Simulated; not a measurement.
# Single-point calculation, with input and output: Ta

Ta (8 atoms in the cell), computed with DFT PBEsol, scalar-relativistic, plane waves, PAW, no spin polarisation.

The structure derives from a Materials Project entry. Figures and captions count atoms from 1; the log counts them from 0 in places.

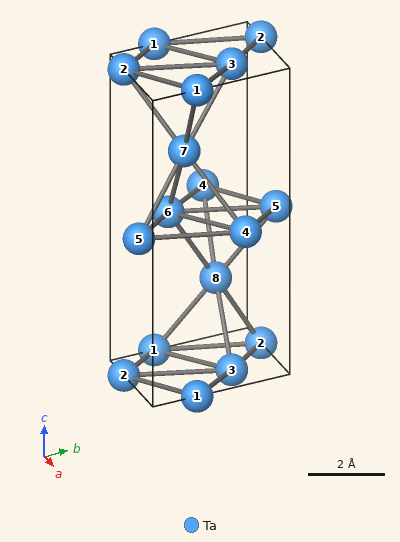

Fig. 1: The input geometry (ball-and-stick view of the cell of the calculation, seen slightly off an axis; atoms are numbered from 1 in the order of the input). An atom can appear more than once, as a periodic image. Near neighbours in the periodic cell (some may lie outside the picture): Ta has 8 Ta at 2.68 to 2.91 Å; Ta has 6 Ta at 2.68 Å.

## Input file
```yaml
crystal:
  lattice:
    - [4.9704540499, 0.0, 0.0]
    - [-2.485227025, 4.3045394756, 0.0]
    - [0.0, 0.0, 8.3683696591]
  atoms:
    - { symbol: Ta, position: [0.0, 0.3231711661, 0.0] }
    - { symbol: Ta, position: [0.3231711661, 0.0, 0.0] }
    - { symbol: Ta, position: [0.6768288339, 0.6768288339, 0.0] }
    - { symbol: Ta, position: [1.0, 0.6768288339, 0.5] }
    - { symbol: Ta, position: [0.6768288339, 0.0, 0.5] }
    - { symbol: Ta, position: [0.3231711661, 0.3231711661, 0.5] }
    - { symbol: Ta, position: [0.6666666667, 0.3333333333, 0.75] }
    - { symbol: Ta, position: [0.3333333333, 0.6666666667, 0.25] }
basis:
  ecutwfc: 420
kpoints:
  mp_grid: { grid: [12, 12, 4] }
hamiltonian:
  xc: pbesol
scf:
  occupations: { method: gaussian, width: 0.15 }
output:
  forces: true
  stress: true
  eigenvalues: true
```

Hardware: 2 threads of AMD EPYC (Zen 3), 32 GiB of memory available, shared host.

Command:
```bash
dft run input.yaml --threads 2 --pin off --max-ram 5120MiB --backend cpu --events-out ev --progress --plain --runs-dir out
```

## Output
```
Engine: dft, x86_64-unknown-linux-gnu
Pseudopotentials: kind: paw
Pseudopotential: Ta, paw, valence charge 13, recommended cutoff 420 eV (normal), Ta.paw
Functional definition: PBEsol
  exchange = pbesol_x
  correlation = pbesol_c
Crystal: 8 atoms, lattice volume = 179.046 Å³
Basis set: ecut = 420 eV, 3501 PW (Γ), exchange–correlation on 72×72×120 points (8 copies of the dense FFT grid, shifted against one another)
Bands: 63, of which v1, the nominal top of the filled ones, is band 52 counted from 1 (51 counted from 0)
Symmetry: 12 space group operations
Space group: P6322 (ITA 182), of the structure as read, at distance tolerance 5.6e-5 Å
k-points: 57 of 576 (time reversal used)
Non-local potential: Ta, projectors of the file, l = 0: 3, l = 1: 2, l = 2: 2, l = 3: 1
PAW form: soft (Blöchl's): semilocal exchange-correlation on the pseudo side does not see the compensation charge
PAW frozen core: Ta, regenerated for the run's functional, and the local potential with it (the file was generated under x = pbe(κ = 0.804, μ = 0.2195149727645171), c = pbe(β = 0.06672455060314922))
PAW one-centre angular grid: Ta, 590 points (default); XC on 64 Gauss nodes
Initial density: superposition of atomic densities (neutral atoms: chi_scale 0, normalization atom), corrected by the library's trained network
Initial wavefunctions: pseudopotential atomic-orbital guess
Functional: x = pbesol(κ = 0.804, μ = 0.12345679012345678), c = pbesol(β = 0.046)
SCF iter   1: F=—  HF=-78440.838367 eV  |F-HF|=—  |Δ(HF+E_count)|=         —  Δρ=6.40e-3  dr2=1.17e-1  ethr=1.77e-3  ⟨swp⟩=6.5  Hψ=14546  notcnv=0
preconditioner: auto → Kerker (q_TF=auto, 2.492 Å⁻¹)  [metal: Δε(μ)=0.006 eV  Ē_g=3.475 eV  σ=0.150 eV  W_gap=0.02  n_scr=36 (ndim 8)  ℏωp=17.6 eV  f_vac=0.000  D(μ)=8.82/eV (n_scr^D=84)]
SCF iter   2: F=—  HF=-78440.821520 eV  |F-HF|=—  |Δ(HF+E_count)|=   1.68e-2  Δρ=3.61e-3  dr2=3.71e-2  ethr=1.13e-4  ⟨swp⟩=1.2  Hψ=4181  notcnv=0  defer=1
SCF iter   3: F=—  HF=-78440.812330 eV  |F-HF|=—  |Δ(HF+E_count)|=   9.19e-3  Δρ=6.38e-4  dr2=1.38e-3  ethr=3.57e-5  ⟨swp⟩=2.0  Hψ=4554  notcnv=0  defer=1
SCF iter   4: F=—  HF=-78440.812051 eV  |F-HF|=—  |Δ(HF+E_count)|=   2.79e-4  Δρ=2.71e-4  dr2=2.81e-4  ethr=1.32e-6  ⟨swp⟩=2.0  Hψ=4354  notcnv=0  defer=1
SCF iter   5: F=—  HF=-78440.811985 eV  |F-HF|=—  |Δ(HF+E_count)|=   6.57e-5  Δρ=6.81e-5  dr2=1.09e-5  ethr=2.71e-7  ⟨swp⟩=2.0  Hψ=4481  notcnv=0  defer=1
SCF iter   6: F=—  HF=-78440.811826 eV  |F-HF|=—  |Δ(HF+E_count)|=   1.59e-4  Δρ=1.30e-5  dr2=2.94e-7  ethr=1.05e-8  ⟨swp⟩=2.0  Hψ=4511  notcnv=0  defer=1
SCF iter   7: F=-78440.811826 eV  HF=-78440.811826 eV  |F-HF|=4.37e-11  |Δ(HF+E_count)|=   1.06e-7  Δρ=2.73e-6  dr2=1.81e-8  ethr=9.62e-11  ⟨swp⟩=11.8  Hψ=14401  notcnv=0
SCF 1 converged in 7 iterations: F = -78440.811826 eV  dr2 = 1.81e-8
  greatest PAW one-centre occupation: 1.000 electrons in one spin orbital (limit 2), on the Ta atom at site 6 (counted from 0), in its partial waves of l = 0
```

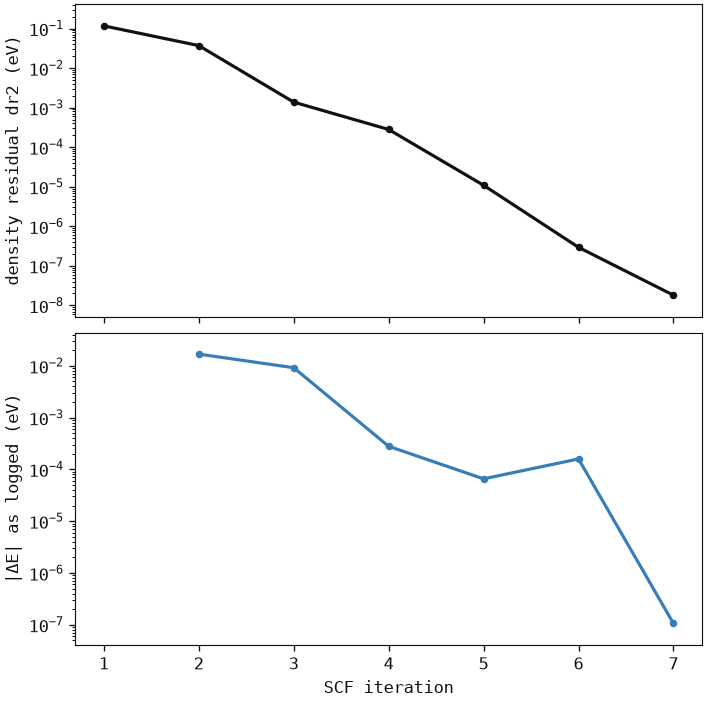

Fig. 2: Convergence of the self-consistent field: density residual dr2 and size of the energy change against the SCF iteration. The residual falls at every step.

```
SCF converged after 7 iterations
Free energy (F): -78440.811826 eV
Harris-Foulkes:  -78440.811826 eV  (|F-HF|=4.37e-11)
Internal energy: -78440.709552 eV  (E = F + TS)
E sigma→0 (E₀):  -78440.760689 eV
Entropy (-TS):   -0.102275 eV (-12.784 meV/atom)
Fermi energy:    14.372774 eV
--- Per-component energies (eV) ---
  E_band       = -1300.327960
  E_kinetic    = 2923.140870
  E_local      = -6631.874878  (includes V_loc(G=0)·N_el)
  E_nonlocal   = 149.144402
  E_hartree    = 2399.474815
  E_xc         = -1726.883567
  E_vxc        = -1618.893565  (∫ρ·V_xc dr)
  E_paw        = -66181.048314  (= ΣΔE_a)
  E_vpaw       = -920.795691  (= ΣTr[D̂ρ^β])
  E_aug_tail   = 0.001168  (compensation charges beyond the density's cutoff)
  E_ewald      = -9374.373220
  E_core_change = 1.709172  (= ΣΔE_core)
  E_smearing   = -0.102275  (= −TS)
  E_closure    = 0.000000  (closes the sum)
  Σ components = -78440.811826   (vs F -78440.811826, Δ=0.00e0)
--- Forces (eV/Å), atoms counted from 1 ---
  atom   1  Ta     0.00875324    -0.01516105     0.00000000
  atom   2  Ta    -0.01750647    -0.00000000    -0.00000000
  atom   3  Ta     0.00875324     0.01516105     0.00000000
  atom   4  Ta    -0.00875324     0.01516105    -0.00000000
  atom   5  Ta     0.01750647     0.00000000     0.00000000
  atom   6  Ta    -0.00875324    -0.01516105     0.00000000
  atom   7  Ta    -0.00000000     0.00000000     0.00000000
  atom   8  Ta     0.00000000     0.00000000     0.00000000
  max |Σ_I F_I| component: 9.69e-17 eV/Å
--- Stress (GPa, compression-positive) ---
       -0.011171       0.000000      -0.000000
        0.000000      -0.011171       0.000000
       -0.000000       0.000000       0.023567
  P = ⅓ Tr σ = 0.0004 GPa (0.004 kbar)
--- Band table (eV; the first three rows and the last of 57) ---
  k-point 0: bands = ["-53.1598", "-53.1361", "-53.0216", "-53.0216", "-53.0216", "-53.0216", "-52.7909", "-52.7657", "-20.4491", "-20.1150", "-19.9779", "-19.9779", "-19.9603", "-19.9603", "-19.9592", "-19.8683", "-19.8537", "-19.8537", "-19.8345", "-19.7568", "-19.7568", "-19.7516", "-19.2390", "-19.1989", "-19.1989", "-19.1961", "-19.1961", "-19.0449", "-19.0449", "-18.9535", "-18.9535", "-18.6560", "7.0813", "8.5740", "11.0849", "11.4100", "11.7684", "11.9081", "11.9081", "12.5289", "12.5289", "12.5676", "12.7444", "12.7444", "13.5077", "13.5077", "13.5482", "13.9675", "13.9675", "13.9908", "14.0617", "14.2519", "14.2991", "14.4288", "14.4288", "14.8930", "14.9730", "15.1822", "15.1822", "15.2163", "15.2163", "17.0585", "17.0585"]
  k-point 1: bands = ["-53.1565", "-53.1398", "-53.0216", "-53.0216", "-53.0216", "-53.0215", "-52.7870", "-52.7692", "-20.4032", "-20.1593", "-20.0482", "-20.0433", "-19.9539", "-19.9208", "-19.8866", "-19.8712", "-19.8399", "-19.8347", "-19.8199", "-19.8087", "-19.8009", "-19.6793", "-19.3531", "-19.3012", "-19.1372", "-19.1085", "-19.0993", "-19.0335", "-19.0182", "-18.9880", "-18.9301", "-18.7180", "7.2505", "8.2799", "11.1358", "11.4049", "11.7209", "11.8788", "12.0467", "12.2740", "12.4662", "12.6882", "12.7964", "13.2332", "13.2467", "13.5899", "13.6018", "13.9058", "13.9083", "13.9367", "13.9383", "14.1720", "14.2497", "14.2995", "14.7711", "14.8335", "15.1980", "15.2052", "15.2145", "15.3922", "15.4072", "16.0331", "17.1497"]
  k-point 2: bands = ["-53.1484", "-53.1484", "-53.0216", "-53.0216", "-53.0215", "-53.0215", "-52.7779", "-52.7779", "-20.2836", "-20.2836", "-20.0747", "-20.0747", "-19.9327", "-19.9327", "-19.8890", "-19.8890", "-19.8329", "-19.8329", "-19.8240", "-19.8240", "-19.6777", "-19.6777", "-19.4071", "-19.4071", "-19.1050", "-19.1050", "-19.0148", "-19.0148", "-18.9497", "-18.9497", "-18.8874", "-18.8874", "7.7094", "7.7094", "11.2696", "11.2696", "11.7680", "11.7680", "12.1960", "12.1960", "12.6522", "12.6522", "12.8590", "12.8590", "13.6766", "13.6766", "13.7448", "13.7448", "13.8627", "13.8627", "14.1972", "14.1972", "14.2421", "14.2421", "14.4866", "14.4866", "15.2065", "15.2065", "15.2693", "15.2693", "16.4748", "16.4748", "16.5755"]
  k-point 56: bands = ["-53.0754", "-53.0754", "-53.0681", "-53.0681", "-53.0524", "-53.0524", "-52.7744", "-52.7744", "-20.2984", "-20.2984", "-20.0347", "-20.0347", "-19.9441", "-19.9441", "-19.9016", "-19.9016", "-19.8915", "-19.8915", "-19.7486", "-19.7486", "-19.4398", "-19.4398", "-19.4016", "-19.4016", "-19.2425", "-19.2425", "-19.0986", "-19.0986", "-19.0637", "-19.0637", "-18.8162", "-18.8162", "9.7718", "9.7718", "10.4143", "10.4143", "10.6705", "10.6705", "11.7717", "11.7717", "11.8714", "11.8714", "12.3245", "12.3245", "13.2522", "13.2522", "13.3057", "13.3057", "13.5735", "13.5735", "14.3717", "14.3717", "14.5155", "14.5155", "15.2815", "15.2815", "15.5607", "15.5607", "16.0399", "16.0399", "17.0364", "17.0364", "17.1021"]
```

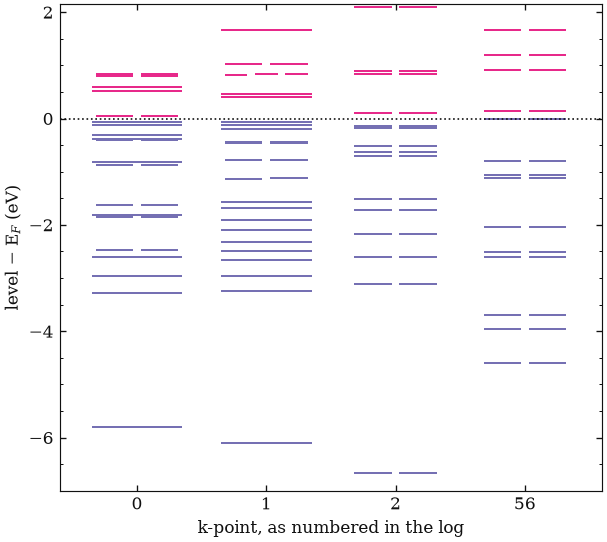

Fig. 3: Kohn–Sham levels near the Fermi level (dotted) at the few k-points that the log prints; levels within 0.02 eV of each other stand side by side. The system is metallic on the full mesh.

## Key numbers

| quantity | value |
| --- | --- |
| outcome | converged |
| space group (tolerance 0.01 Å) | P6₃22 (182) |
| electrons treated | 104 |
| free energy | −78440.8118 eV |
| Fermi energy | 14.373 eV |
| gap on the k-point mesh | none (metallic) |
| pressure | 0.00 GPa |
| largest force (length of the vector) | 0.018 eV/Å |
| wall time | 19 s (CPU time 38 s) |
| peak memory | 0.77 GiB |

## Remarks

Spin–orbit coupling is left out, which matters for Ta.
